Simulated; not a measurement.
**Geometry relaxation of C5H11F3Si (part 1 of 2)**

System: C5H11F3Si.
Method: RKS PBE0-D4/def2-TZVP.

The geometry: PBE-D4/def2-SVP start.

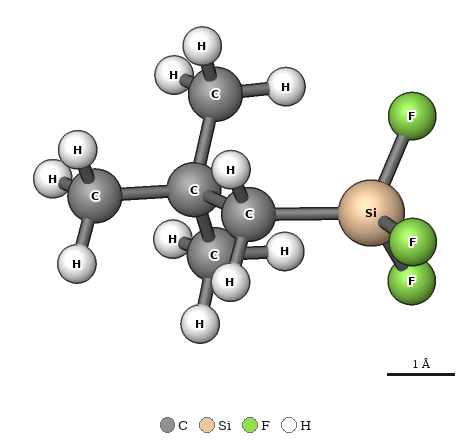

Fig. 1: The structure as given in the input (ball-and-stick view, seen at a tilt).

**Input**
```yaml
crystal:
  periodic: [false, false, false]
  atoms:
    - {symbol: C, position_ang: [0.146775, -1.048997, -1.244039]}
    - {symbol: C, position_ang: [0.403176, -0.357006, 0.108758]}
    - {symbol: C, position_ang: [1.890469, -0.507694, 0.482099]}
    - {symbol: C, position_ang: [-0.462940, -1.011897, 1.201556]}
    - {symbol: C, position_ang: [0.084385, 1.159531, 0.006061]}
    - {symbol: Si, position_ang: [-1.638987, 1.691392, -0.424201]}
    - {symbol: F, position_ang: [-2.145779, 1.153795, -1.871148]}
    - {symbol: F, position_ang: [-1.710893, 3.311862, -0.481086]}
    - {symbol: F, position_ang: [-2.755384, 1.216283, 0.656431]}
    - {symbol: H, position_ang: [0.750023, -0.586982, -2.052937]}
    - {symbol: H, position_ang: [-0.917882, -0.987536, -1.546541]}
    - {symbol: H, position_ang: [0.421352, -2.122013, -1.189340]}
    - {symbol: H, position_ang: [2.112572, -0.021451, 1.454607]}
    - {symbol: H, position_ang: [2.169466, -1.578162, 0.567757]}
    - {symbol: H, position_ang: [2.546423, -0.047642, -0.285712]}
    - {symbol: H, position_ang: [-1.544662, -0.950135, 0.966817]}
    - {symbol: H, position_ang: [-0.307775, -0.522701, 2.185624]}
    - {symbol: H, position_ang: [-0.202563, -2.084115, 1.313218]}
    - {symbol: H, position_ang: [0.324030, 1.664961, 0.968798]}
    - {symbol: H, position_ang: [0.746594, 1.637908, -0.750321]}
basis:
  gaussian: {orbitals: def2-TZVP}
hamiltonian: {xc: pbe0, dispersion: d4}
relax: {f_tol: 0.005, max_steps: 150}
```

Launch command:
```bash
dft run in.yaml --threads 4 --pin off --events-out ev --progress --plain --max-ram 41984MiB --backend cuda --devices 0, --max-vram 37GiB
```

**Output**
```
Functional definition: PBE0
  name "PBE0"
  cite "Adamo & Barone, J. Chem. Phys. 110, 6158 (1999) doi:10.1063/1.478522"
  cite "Perdew, Burke & Ernzerhof, Phys. Rev. Lett. 77, 3865 (1996) doi:10.1103/PhysRevLett.77.3865"
  parent pbe
  parameter a = 0.25
  parameter kappa = 0.804
  parameter beta = 0.06672455060314922
  exchange = (1 - a)*pbe_x(kappa = kappa, mu = beta*pi^2/3) + a*exact_x
  correlation = pbe_c(beta = beta)
2120 factors; their error is unknown
mean field evaluation 1: about -21371.6215 eV, gradient 8.8e1 eV
mean field evaluation 2: about -21361.5349 eV, gradient 1.1e2 eV
mean field evaluation 4: about -21387.2954 eV, gradient 4.4e0 eV
mean field evaluation 8: about -21387.3378 eV, gradient 5.8e-2 eV
mean field evaluation 16: about -21387.3714 eV, gradient 6.1e-4 eV
mean field -21387.37139249 eV, -785.9714017930 hartree, gradient 2.4e-5 eV, S^2 0.000000; 0 other end points of the search recorded, 0 dependent functions left out
the calculation of the forces begins
reference -21387.37142888 eV, -785.9714031304 hartree; 41, 41 occupied and 310, 310 virtual orbitals, 2120 factors
relax step   1: F+E_penalty+E_count = -21387.82452770 eV  Δ(F+E_penalty+E_count) = +0.000e0 eV  max|allowed force component| = 1.458e0 eV/Å  Δτ_max = 0.0000 Å  (29 SCF iters, accepted)
these checks for a lower state are left out or cut short: starts, cluster_reference, orbital_swaps, neighbouring_geometries, increment
2120 factors; their error is unknown
mean field -21387.49437308 eV, -785.9759212462 hartree, gradient 1.0e-5 eV, S^2 0.000000; 0 other end points of the search recorded, 0 dependent functions left out
the calculation of the forces begins
reference -21387.49440934 eV, -785.9759225787 hartree; 41, 41 occupied and 310, 310 virtual orbitals, 2120 factors
relax step   2: F+E_penalty+E_count = -21387.94916414 eV  Δ(F+E_penalty+E_count) = -1.246e-1 eV  max|allowed force component| = 8.761e-1 eV/Å  Δτ_max = 0.0374 Å  (31 SCF iters, accepted)
these checks for a lower state are left out or cut short: starts, cluster_reference, orbital_swaps, neighbouring_geometries, increment
2120 factors; their error is unknown
mean field evaluation 32: about -21387.5301 eV, gradient 9.5e-6 eV
mean field -21387.53010657 eV, -785.9772344280 hartree, gradient 9.8e-6 eV, S^2 0.000000; 0 other end points of the search recorded, 0 dependent functions left out
the calculation of the forces begins
reference -21387.53014283 eV, -785.9772357603 hartree; 41, 41 occupied and 310, 310 virtual orbitals, 2120 factors
relax step   3: F+E_penalty+E_count = -21387.98779376 eV  Δ(F+E_penalty+E_count) = -3.863e-2 eV  max|allowed force component| = 7.594e-2 eV/Å  Δτ_max = 0.0382 Å  (31 SCF iters, accepted)
these checks for a lower state are left out or cut short: starts, cluster_reference, orbital_swaps, neighbouring_geometries, increment
2120 factors; their error is unknown
mean field -21387.52934993 eV, -785.9772066219 hartree, gradient 9.9e-6 eV, S^2 0.000000; 0 other end points of the search recorded, 0 dependent functions left out
the calculation of the forces begins
reference -21387.52938622 eV, -785.9772079554 hartree; 41, 41 occupied and 310, 310 virtual orbitals, 2120 factors
relax step   4: F+E_penalty+E_count = -21387.98689766 eV  Δ(F+E_penalty+E_count) = +8.961e-4 eV  max|allowed force component| = 1.592e-1 eV/Å  Δτ_max = 0.0175 Å  (31 SCF iters, rejected (line search))
these checks for a lower state are left out or cut short: starts, cluster_reference, orbital_swaps, neighbouring_geometries, increment
2120 factors; their error is unknown
mean field -21387.53186835 eV, -785.9772991721 hartree, gradient 9.8e-6 eV, S^2 0.000000; 0 other end points of the search recorded, 0 dependent functions left out
the calculation of the forces begins
reference -21387.53190462 eV, -785.9773005049 hartree; 41, 41 occupied and 310, 310 virtual orbitals, 2120 factors
relax step   5: F+E_penalty+E_count = -21387.98889601 eV  Δ(F+E_penalty+E_count) = -1.102e-3 eV  max|allowed force component| = 3.147e-2 eV/Å  Δτ_max = 0.0085 Å  (31 SCF iters, accepted)
these checks for a lower state are left out or cut short: starts, cluster_reference, orbital_swaps, neighbouring_geometries, increment
2120 factors; their error is unknown
mean field -21387.53242387 eV, -785.9773195870 hartree, gradient 9.9e-6 eV, S^2 0.000000; 0 other end points of the search recorded, 0 dependent functions left out
the calculation of the forces begins
reference -21387.53246015 eV, -785.9773209202 hartree; 41, 41 occupied and 310, 310 virtual orbitals, 2120 factors
relax step   6: F+E_penalty+E_count = -21387.98903936 eV  Δ(F+E_penalty+E_count) = -1.433e-4 eV  max|allowed force component| = 4.300e-2 eV/Å  Δτ_max = 0.0090 Å  (31 SCF iters, accepted)
these checks for a lower state are left out or cut short: starts, cluster_reference, orbital_swaps, neighbouring_geometries, increment
2120 factors; their error is unknown
mean field -21387.53244334 eV, -785.9773203026 hartree, gradient 9.9e-6 eV, S^2 0.000000; 0 other end points of the search recorded, 0 dependent functions left out
the calculation of the forces begins
reference -21387.53247962 eV, -785.9773216358 hartree; 41, 41 occupied and 310, 310 virtual orbitals, 2120 factors
relax step   7: F+E_penalty+E_count = -21387.98911303 eV  Δ(F+E_penalty+E_count) = -7.367e-5 eV  max|allowed force component| = 6.707e-3 eV/Å  Δτ_max = 0.0028 Å  (32 SCF iters, accepted)
these checks for a lower state are left out or cut short: starts, cluster_reference, orbital_swaps, neighbouring_geometries, increment
2120 factors; their error is unknown
mean field evaluation 64: about -21387.5318 eV, gradient 6.4e-1 eV
mean field -21387.53244685 eV, -785.9773204316 hartree, gradient 9.9e-6 eV, S^2 0.000000; 0 other end points of the search recorded, 0 dependent functions left out
the calculation of the forces begins
reference -21387.53248313 eV, -785.9773217648 hartree; 41, 41 occupied and 310, 310 virtual orbitals, 2120 factors
relax step   8: F+E_penalty+E_count = -21387.98911962 eV  Δ(F+E_penalty+E_count) = -6.591e-6 eV  max|allowed force component| = 1.712e-3 eV/Å  Δτ_max = 0.0018 Å  (32 SCF iters, accepted)
```

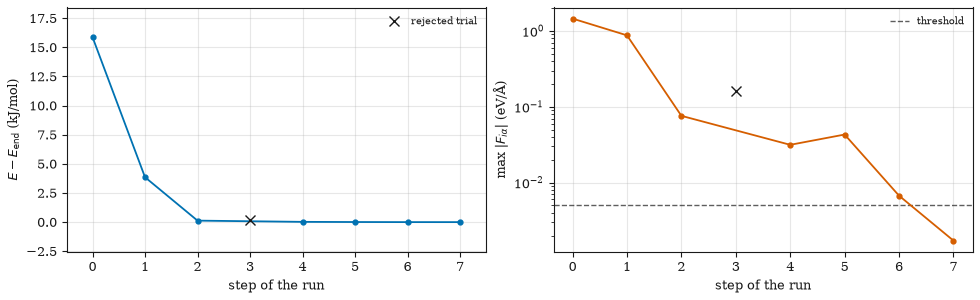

Fig. 2: Progress of the relaxation, step by step (the first geometry is step 0 here and step 1 in the log).

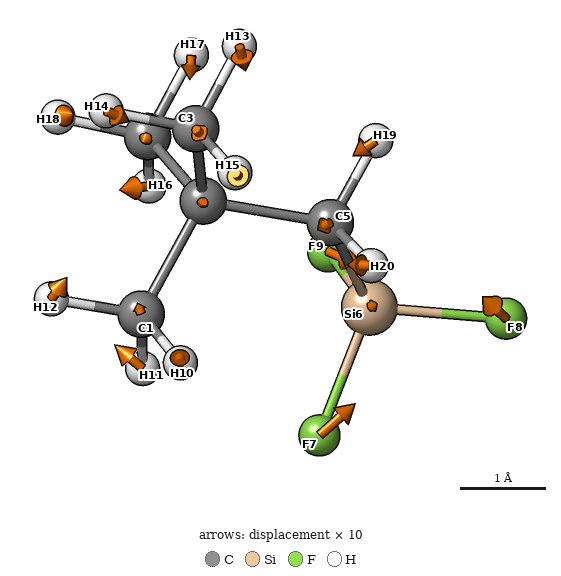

Fig. 3: The starting structure with the displacements as orange arrows, magnified 10 times (ball-and-stick view, seen at a tilt). The two geometries are laid on each other by the best rigid fit. Over 7 geometry steps the energy falls by 15.9 kJ/mol. The largest force component goes from 1.5 to 0.0017 eV/Å. The line search rejected the trial step at point 3 (counted from 0) and went back. F7 moves most after the best rigid fit: 0.058 Å. Largest moves by element: F 0.058 Å, H 0.046 Å, C 0.026 Å, Si 0.013 Å. Among the contacts that change: Si6–F7 1.625 → 1.581 Å, C1–H10 1.110 → 1.094 Å, C5–Si6 1.854 → 1.838 Å, C5–H19 1.113 → 1.098 Å. (Atoms are counted from 1 in the order of the input.)

```
2120 factors; their error is unknown
mean field -21387.53244685 eV, -785.9773204316 hartree, gradient 9.9e-6 eV, S^2 0.000000; 1 other end points of the search recorded, 0 dependent functions left out
the calculation of the forces begins
reference -21387.53248313 eV, -785.9773217648 hartree; 41, 41 occupied and 310, 310 virtual orbitals, 2120 factors
Total energy: -21387.98915590 eV, -785.9941041796 hartree
Atom 0 at     0.149412    -1.054258    -1.230500 Å, force     0.000719     0.000716    -0.000734 eV/Å
Atom 1 at     0.392852    -0.358360     0.106058 Å, force     0.000272    -0.000372    -0.000095 eV/Å
Atom 2 at     1.868471    -0.495432     0.476607 Å, force    -0.000169    -0.000864    -0.000042 eV/Å
Atom 3 at    -0.455326    -1.017374     1.190578 Å, force     0.000198     0.001009     0.000943 eV/Å
Atom 4 at     0.068290     1.144021     0.001846 Å, force     0.000718    -0.001712     0.000287 eV/Å
Atom 5 at    -1.631463     1.701351    -0.421630 Å, force    -0.001372    -0.000018    -0.000242 eV/Å
Atom 6 at    -2.133944     1.195894    -1.832876 Å, force    -0.000288    -0.000318    -0.000016 eV/Å
Atom 7 at    -1.668485     3.281278    -0.468777 Å, force     0.000528     0.000809     0.000142 eV/Å
Atom 8 at    -2.725787     1.255652     0.628783 Å, force    -0.000229    -0.000253    -0.000099 eV/Å
Atom 9 at     0.731726    -0.588536    -2.030355 Å, force    -0.000270     0.000018    -0.000598 eV/Å
Atom 10 at    -0.902719    -1.022773    -1.522495 Å, force    -0.000053     0.000000     0.000259 eV/Å
Atom 11 at     0.445892    -2.104483    -1.169518 Å, force    -0.000007     0.000135     0.000114 eV/Å
Atom 12 at     2.080687    -0.012206     1.434290 Å, force    -0.000014     0.000175    -0.000018 eV/Å
Atom 13 at     2.149225    -1.548544     0.562009 Å, force     0.000142    -0.000021     0.000038 eV/Å
Atom 14 at     2.509191    -0.037159    -0.281782 Å, force     0.000015     0.000225     0.000050 eV/Å
Atom 15 at    -1.520914    -0.986600     0.951841 Å, force    -0.000005    -0.000096    -0.000289 eV/Å
Atom 16 at    -0.315611    -0.523803     2.156282 Å, force    -0.000576     0.000031     0.000417 eV/Å
Atom 17 at    -0.171652    -2.066414     1.307327 Å, force     0.000156     0.000229    -0.000165 eV/Å
Atom 18 at     0.311919     1.637486     0.951838 Å, force     0.000140     0.000257     0.000027 eV/Å
Atom 19 at     0.726634     1.609659    -0.743125 Å, force     0.000094     0.000049     0.000020 eV/Å
Dipole moment:     0.485792    -0.248093     0.122633 e Å
```

**Trajectory as extended XYZ (Å, eV, eV/Å), 8 frames, from step=1 to step=8**
```
20
Properties=species:S:1:pos:R:3:forces:R:3 step=1 energy=-21387.82453
C     0.1468   -1.0490   -1.2440   -0.0122  -0.0767  -0.1446
C     0.4032   -0.3570    0.1088    0.0015  -0.0470  -0.0053
C     1.8905   -0.5077    0.4821    0.1738  -0.0210   0.0418
C    -0.4629   -1.0119    1.2016   -0.0892  -0.0783   0.1331
C     0.0844    1.1595    0.0061    0.1325   0.1917   0.0325
Si   -1.6390    1.6914   -0.4242   -1.0948   0.4033  -0.2683
F    -2.1458    1.1538   -1.8711    0.4196   0.5308   1.3316
F    -1.7109    3.3119   -0.4811    0.0287  -1.4577   0.0414
F    -2.7554    1.2163    0.6564    0.9886   0.4717  -1.0190
H     0.7500   -0.5870   -2.0529   -0.2717  -0.2066   0.3981
H    -0.9179   -0.9875   -1.5465    0.5087  -0.0475   0.1647
H     0.4214   -2.1220   -1.1893   -0.1227   0.5086  -0.0005
H     2.1126   -0.0215    1.4546   -0.1274  -0.2237  -0.4578
H     2.1695   -1.5782    0.5678   -0.1583   0.5030  -0.0472
H     2.5464   -0.0476   -0.2857   -0.3272  -0.2113   0.3506
H    -1.5447   -0.9501    0.9668    0.5254  -0.0476   0.0941
H    -0.3078   -0.5227    2.1856   -0.0536  -0.2194  -0.4751
H    -0.2026   -2.0841    1.3132   -0.1042   0.5098  -0.0731
H     0.3240    1.6650    0.9688   -0.1166  -0.2466  -0.4242
H     0.7466    1.6379   -0.7503   -0.3009  -0.2356   0.3273
```

Time and hardware: the PBE0-D4/def2-TZVP relaxation behind this (20 atoms in its input) took 18 s (wall time) on one NVIDIA H100 GPU, with 4 threads of AMD EPYC 7R13. The host and GPU were shared, so the time is rough. The program was a development build.
